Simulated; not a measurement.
# C4H9Cl3Sn: a spread of methods and bases

Aim: run C4H9Cl3Sn under a spread of inputs, and see what each costs and gives.

The runs use an electronic-structure code, Gaussian basis; the settings change from run to run.

## (1) The molecule

An earlier PBE0-D4 in a triple-zeta def2 set relaxation fixed the geometry. Sn takes a core potential in def2 sets; no spin-orbit term is included.

SMILES `CC(C)[CH2][Sn]([Cl])([Cl])[Cl]`, 17 atoms, charge 0, spin multiplicity 1.

Atoms are counted from 1 here; the program's logs count them from 0.

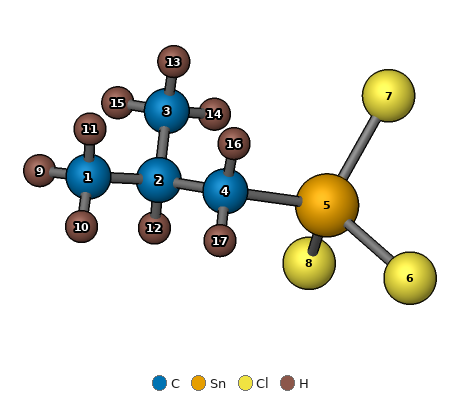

The structure; carbon blue, tin amber, chlorine yellow, hydrogen brown; atoms are numbered from 1 in the order of the file.

As a file:

| atom | x (Å) | y (Å) | z (Å) |
| --- | --- | --- | --- |
| C1 | -0.23573 | -1.92051 | 0.95028 |
| C2 | -0.11752 | -0.75484 | -0.02507 |
| C3 | -1.49057 | -0.22994 | -0.41605 |
| C4 | 0.75094 | 0.33422 | 0.59350 |
| Sn5 | 1.12912 | 1.97182 | -0.71925 |
| Cl6 | 3.16177 | 2.98622 | -0.27798 |
| Cl7 | -0.45748 | 3.65288 | -0.61264 |
| Cl8 | 1.20678 | 1.29129 | -2.93223 |
| H9 | -0.82290 | -2.73162 | 0.51314 |
| H10 | 0.74517 | -2.32035 | 1.21737 |
| H11 | -0.73413 | -1.60570 | 1.87203 |
| H12 | 0.38029 | -1.11990 | -0.93103 |
| H13 | -2.01040 | 0.18797 | 0.45124 |
| H14 | -1.43379 | 0.55246 | -1.17909 |
| H15 | -2.10979 | -1.03127 | -0.82413 |
| H16 | 0.28095 | 0.77148 | 1.47941 |
| H17 | 1.73847 | -0.03474 | 0.88069 |

## (2) PBEsol/def2-TZVP

Set apart from the defaults: a grid of angular degree 23, D4 dispersion.

in.yaml reads:

```yaml
crystal:
  periodic: [false, false, false]
  atoms:
    - {symbol: C, position_ang: [-0.235731, -1.920508, 0.950283]}
    - {symbol: C, position_ang: [-0.117516, -0.754838, -0.025068]}
    - {symbol: C, position_ang: [-1.490568, -0.229935, -0.416051]}
    - {symbol: C, position_ang: [0.750936, 0.334222, 0.593502]}
    - {symbol: Sn, position_ang: [1.129122, 1.971816, -0.719255]}
    - {symbol: Cl, position_ang: [3.161771, 2.986224, -0.277976]}
    - {symbol: Cl, position_ang: [-0.457475, 3.652885, -0.612637]}
    - {symbol: Cl, position_ang: [1.206776, 1.291285, -2.932234]}
    - {symbol: H, position_ang: [-0.822895, -2.731615, 0.513145]}
    - {symbol: H, position_ang: [0.745171, -2.320345, 1.217368]}
    - {symbol: H, position_ang: [-0.734127, -1.605698, 1.872035]}
    - {symbol: H, position_ang: [0.380294, -1.119900, -0.931035]}
    - {symbol: H, position_ang: [-2.010396, 0.187967, 0.451242]}
    - {symbol: H, position_ang: [-1.433793, 0.552457, -1.179092]}
    - {symbol: H, position_ang: [-2.109787, -1.031265, -0.824130]}
    - {symbol: H, position_ang: [0.280947, 0.771485, 1.479411]}
    - {symbol: H, position_ang: [1.738470, -0.034740, 0.880691]}
basis:
  gaussian: {orbitals: def2-TZVP, final_grid: {core_spheres: 8, valence_spheres: 7, degree: 23}}
hamiltonian: {xc: {name: PBEsol}, dispersion: d4}
output: {forces: true}
```

Started as:

```
dft run in.yaml --threads 5 --pin off --events-out ev --progress --plain --max-ram 66560MiB --backend cuda --devices 0, --max-vram 37GiB
```

The program printed (excerpt; [...] marks lines left out):

```text
Functional definition: PBEsol
  name "PBEsol"
  cite "Perdew et al., Phys. Rev. Lett. 100, 136406 (2008) doi:10.1103/PhysRevLett.100.136406"
  cite "Perdew, Burke & Ernzerhof, Phys. Rev. Lett. 77, 3865 (1996) doi:10.1103/PhysRevLett.77.3865"
  parent pbesol
[...]
2272 factors; their error is unknown
[...]
mean field -47598.82999897 eV, -1749.2247388163 hartree, gradient 1.1e-5 eV, S^2 0.000000; 0 other end points of the search recorded, 0 dependent functions left out
[...]
reference -47598.83005461 eV, -1749.2247408611 hartree; 53, 53 occupied and 286, 286 virtual orbitals, 2272 factors
Total energy: -47599.04328427 eV, -1749.2325769067 hartree
Atom 0 at    -0.235731    -1.920508     0.950283 Å, force     0.050572     0.220342    -0.145757 eV/Å
Atom 1 at    -0.117516    -0.754838    -0.025068 Å, force    -0.115796     0.158678     0.163929 eV/Å
Atom 2 at    -1.490568    -0.229935    -0.416051 Å, force     0.259467    -0.099605     0.080171 eV/Å
Atom 3 at     0.750936     0.334222     0.593502 Å, force    -0.170100    -0.166919    -0.220382 eV/Å
Atom 4 at     1.129122     1.971816    -0.719255 Å, force    -0.023949    -0.040178     0.033034 eV/Å
Atom 5 at     3.161771     2.986224    -0.277976 Å, force     0.117445     0.053347     0.028712 eV/Å
Atom 6 at    -0.457475     3.652885    -0.612637 Å, force    -0.094825     0.098784     0.005144 eV/Å
Atom 7 at     1.206776     1.291285    -2.932234 Å, force    -0.001199    -0.048615    -0.122875 eV/Å
Atom 8 at    -0.822895    -2.731615     0.513145 Å, force    -0.179826    -0.240135    -0.137933 eV/Å
Atom 9 at     0.745171    -2.320345     1.217368 Å, force     0.296867    -0.126937     0.087288 eV/Å
Atom 10 at    -0.734127    -1.605698     1.872035 Å, force    -0.152113     0.103025     0.278157 eV/Å
Atom 11 at     0.380294    -1.119900    -0.931035 Å, force     0.166368    -0.118011    -0.293631 eV/Å
Atom 12 at    -2.010396     0.187967     0.451242 Å, force    -0.151770     0.122110     0.273308 eV/Å
Atom 13 at    -1.433793     0.552457    -1.179092 Å, force     0.027383     0.259783    -0.241340 eV/Å
Atom 14 at    -2.109787    -1.031265    -0.824130 Å, force    -0.194987    -0.245628    -0.123785 eV/Å
Atom 15 at     0.280947     0.771485     1.479411 Å, force    -0.164081     0.162676     0.264851 eV/Å
Atom 16 at     1.738470    -0.034740     0.880691 Å, force     0.330544    -0.092717     0.071110 eV/Å
Dipole moment:    -0.236091    -0.701513     0.453304 e Å
```

Wall time 10 s (1 × H100 (card shared with other runs) with 5 threads of AMD EPYC 7R13, shared host); peak host memory 0.88 GiB.

Largest force 0.358 eV/Å, dipole 4.17 D.

## (3) SPW92/x2c-TZVPPall

This run has multiplicity 3.

in.yaml: that of step 2 with these lines changed.

```diff
@@ -21,4 +21,5 @@
 basis:
-  gaussian: {orbitals: def2-TZVP, final_grid: {core_spheres: 8, valence_spheres: 7, degree: 23}}
-hamiltonian: {xc: {name: PBEsol}, dispersion: d4}
+  gaussian: {orbitals: x2c-TZVPPall}
+magnetization: {spin_polarized: true, initial_magnetization: 2}
+hamiltonian: {xc: {name: SPW92}}
 output: {forces: true}
```

The command is unchanged.

The program printed (excerpt; [...] marks lines left out):

```text
Functional definition: SPW92
  name "SPW92"
  cite "Dirac, Proc. Camb. Phil. Soc. 26, 376 (1930) doi:10.1017/S0305004100016108"
  cite "Slater, Phys. Rev. 81, 385 (1951) doi:10.1103/PhysRev.81.385"
  cite "Perdew & Wang, Phys. Rev. B 45, 13244 (1992) doi:10.1103/PhysRevB.45.13244"
[...]
2710 factors; their error is unknown
[...]
mean field -209731.59755415 eV, -7707.4940489321 hartree, gradient 9.2e-6 eV, S^2 2.001749; 10 other end points of the search recorded, 0 dependent functions left out
[...]
reference -209731.59760488 eV, -7707.4940507965 hartree; 68, 66 occupied and 368, 370 virtual orbitals, 2710 factors
Total energy: -209731.59760488 eV, -7707.4940507965 hartree
Relativity: scalar
Atom 0 at    -0.235731    -1.920508     0.950283 Å, force     0.245259     0.372431     0.113557 eV/Å
[...]
Atom 7 at     1.206776     1.291285    -2.932234 Å, force    -0.019340    -0.968180    -1.738465 eV/Å
Atom 8 at    -0.822895    -2.731615     0.513145 Å, force    -0.221733    -0.177438    -0.276493 eV/Å
Atom 9 at     0.745171    -2.320345     1.217368 Å, force     0.245779    -0.089205     0.073073 eV/Å
Atom 10 at    -0.734127    -1.605698     1.872035 Å, force    -0.127883     0.100177     0.223099 eV/Å
Atom 11 at     0.380294    -1.119900    -0.931035 Å, force     0.163487    -0.149538    -0.257494 eV/Å
Atom 12 at    -2.010396     0.187967     0.451242 Å, force    -0.120740     0.112311     0.252985 eV/Å
Atom 13 at    -1.433793     0.552457    -1.179092 Å, force     0.090986     0.249188    -0.221900 eV/Å
Atom 14 at    -2.109787    -1.031265    -0.824130 Å, force    -0.160845    -0.229910    -0.098090 eV/Å
Atom 15 at     0.280947     0.771485     1.479411 Å, force    -0.209297     0.435355     0.172935 eV/Å
Atom 16 at     1.738470    -0.034740     0.880691 Å, force     0.495527     0.060335    -0.114309 eV/Å
Dipole moment:    -0.320376    -0.890036     0.559783 e Å
```

Wall time 43 s (1 × H100 (card shared with other runs) with 5 threads of AMD EPYC 7R13, shared host); peak host memory 1.2 GiB.

Largest force 3.792 eV/Å, dipole 5.28 D, ⟨S²⟩ 2.002.

## (4) r2SCAN50/ANO-RCC-VTZP

This run has charge -1, multiplicity 2, a grid of angular degree 47, finite nuclei, high accuracy.

in.yaml: that of step 3 with these lines changed.

```diff
@@ -21,5 +21,6 @@
 basis:
-  gaussian: {orbitals: x2c-TZVPPall}
-magnetization: {spin_polarized: true, initial_magnetization: 2}
-hamiltonian: {xc: {name: SPW92}}
-output: {forces: true}
+  gaussian: {orbitals: ANO-RCC-VTZP, final_grid: {core_spheres: 20, valence_spheres: 16, degree: 47}, nuclear_model: gaussian}
+total_charge: -1
+magnetization: {spin_polarized: true, initial_magnetization: 1}
+hamiltonian: {xc: {name: r2SCAN50}}
+accuracy: high
```

Same command.

The program printed (excerpt; [...] marks lines left out):

```text
Functional definition: r2SCAN50
  name "r2SCAN50"
  cite "Bursch, Neugebauer, Ehlert & Grimme, J. Chem. Phys. 156, 134105 (2022) doi:10.1063/5.0086040"
  cite "Furness, Kaplan, Ning, Perdew & Sun, J. Phys. Chem. Lett. 11, 8208 (2020) doi:10.1021/acs.jpclett.0c02405"
  cite "Furness, Kaplan, Ning, Perdew & Sun, J. Phys. Chem. Lett. 11, 9248 (2020) doi:10.1021/acs.jpclett.0c03077"
  parent r2scan
[...]
7779 factors; integrals over basis functions are off by at most 5.2e-9 eV
[...]
mean field -210047.90893756 eV, -7719.1182778692 hartree, gradient 9.8e-8 eV, S^2 0.757392; 0 other end points of the search recorded, 0 dependent functions left out
reference -210047.90895204 eV, -7719.1182784013 hartree; 68, 67 occupied and 348, 349 virtual orbitals, 7779 factors
Total energy: -210047.90895204 eV, -7719.1182784013 hartree
Relativity: scalar
```

It took 1.8 min on 1 × H100 (card shared with other runs) with 5 threads of AMD EPYC 7R13, shared host; peak host memory 2.7 GiB.

⟨S²⟩ 0.757.

## (5) RPA/def2-TZVP

This run has a grid of angular degree 23, a point charge of 0.50 e beside it.

in.yaml: that of step 4 with these lines changed.

```diff
@@ -21,6 +21,4 @@
 basis:
-  gaussian: {orbitals: ANO-RCC-VTZP, final_grid: {core_spheres: 20, valence_spheres: 16, degree: 47}, nuclear_model: gaussian}
-total_charge: -1
-magnetization: {spin_polarized: true, initial_magnetization: 1}
-hamiltonian: {xc: {name: r2SCAN50}}
-accuracy: high
+  gaussian: {orbitals: def2-TZVP, final_grid: {core_spheres: 8, valence_spheres: 7, degree: 23}, point_charges: [{charge: 0.50, position_ang: [7.799, -0.961, 0.489]}]}
+hamiltonian: {xc: {name: HF}}
+correlation: {method: rpa}
```

Launched as before.

The program printed:

```text
Functional definition: HF
  name "HF"
  cite "Fock, Z. Phys. 61, 126 (1930) doi:10.1007/BF01340294"
  parent pbe
  exchange = exact_x
  correlation = 0
2348 factors; integrals over basis functions are off by at most 1.1e-3 eV
mean field evaluation 1: about -47582.1238 eV, gradient 4.3e1 eV
mean field evaluation 2: about -47582.4630 eV, gradient 4.3e1 eV
mean field evaluation 4: about -47587.6115 eV, gradient 5.0e0 eV
mean field evaluation 8: about -47587.7047 eV, gradient 2.6e-1 eV
mean field -47587.70497743 eV, -1748.8159018157 hartree, gradient 2.7e-6 eV, S^2 0.000000; 0 other end points of the search recorded, 0 dependent functions left out
23 core orbitals not correlated: weight in the atoms' cores, before any rotation towards them, 1.000 or more for the frozen orbitals, at most 0.000 for the correlated occupied ones
reference -47587.70497743 eV, -1748.8159018157 hartree; 30, 30 occupied and 286, 286 virtual orbitals, 2348 factors
Total energy: -47636.43206764 eV, -1750.6065893524 hartree
```

It took 12 s on 1 × H100 (card shared with other runs) with 5 threads of AMD EPYC 7R13, shared host; peak host memory 1.6 GiB.

## (6) PBE0-DH/def2-TZVPD

Options: charge +1, multiplicity 2, a point charge of 1.00 e beside it.

in.yaml: that of step 5 with these lines changed.

```diff
@@ -21,4 +21,6 @@
 basis:
-  gaussian: {orbitals: def2-TZVP, final_grid: {core_spheres: 8, valence_spheres: 7, degree: 23}, point_charges: [{charge: 0.50, position_ang: [7.799, -0.961, 0.489]}]}
-hamiltonian: {xc: {name: HF}}
-correlation: {method: rpa}
+  gaussian: {orbitals: def2-TZVPD, point_charges: [{charge: 1.00, position_ang: [6.879, 0.642, -0.270]}]}
+total_charge: 1
+magnetization: {spin_polarized: true, initial_magnetization: 1}
+hamiltonian: {xc: {name: PBE0-DH}}
+output: {forces: true}
```

Same command.

The program printed (excerpt; [...] marks lines left out):

```text
Functional definition: PBE0-DH
  name "PBE0-DH"
  cite "Brémond & Adamo, J. Chem. Phys. 135, 024106 (2011) doi:10.1063/1.3604569"
  cite "Perdew, Burke & Ernzerhof, Phys. Rev. Lett. 77, 3865 (1996) doi:10.1103/PhysRevLett.77.3865"
[...]
2935 factors; integrals over basis functions are off by at most 8.2e-4 eV
[...]
mean field -47662.25874898 eV, -1751.5557023857 hartree, gradient 2.5e-6 eV, S^2 0.765020; 8 other end points of the search recorded, 0 dependent functions left out
23 core orbitals not correlated: weight in the atoms' cores, before any rotation towards them, 1.000 or more for the frozen orbitals, at most 0.000 for the correlated occupied ones
reference -47662.25879305 eV, -1751.5557040054 hartree; 30, 29 occupied and 370, 371 virtual orbitals, 2935 factors
second order -52.05593856 eV of doubles, -0.00000000 eV of singles
[...]
Atom 7 at     1.206776     1.291285    -2.932234 Å, force    -0.003508     0.002426     0.881237 eV/Å
Atom 8 at    -0.822895    -2.731615     0.513145 Å, force    -0.015110     0.308765    -0.395645 eV/Å
Atom 9 at     0.745171    -2.320345     1.217368 Å, force    -0.133078     0.038029    -0.045487 eV/Å
Atom 10 at    -0.734127    -1.605698     1.872035 Å, force     0.057078    -0.039505    -0.147293 eV/Å
Atom 11 at     0.380294    -1.119900    -0.931035 Å, force    -0.006432    -0.166229     0.174128 eV/Å
Atom 12 at    -2.010396     0.187967     0.451242 Å, force     0.026229    -0.063075    -0.107810 eV/Å
Atom 13 at    -1.433793     0.552457    -1.179092 Å, force     0.040677    -0.066190    -0.054617 eV/Å
Atom 14 at    -2.109787    -1.031265    -0.824130 Å, force     0.112493     0.138079     0.030360 eV/Å
Atom 15 at     0.280947     0.771485     1.479411 Å, force    -0.000482     0.496075    -0.192549 eV/Å
Atom 16 at     1.738470    -0.034740     0.880691 Å, force     0.280416     0.373670    -0.313330 eV/Å
Dipole moment:    -0.907809    -1.122553     0.712999 e Å
```

Wall time 41 s (1 × H100 (card shared with other runs) with 5 threads of AMD EPYC 7R13, shared host); peak host memory 4.1 GiB.

Largest force 3.644 eV/Å, ⟨S²⟩ 0.765.

[end of part 1 of 2]
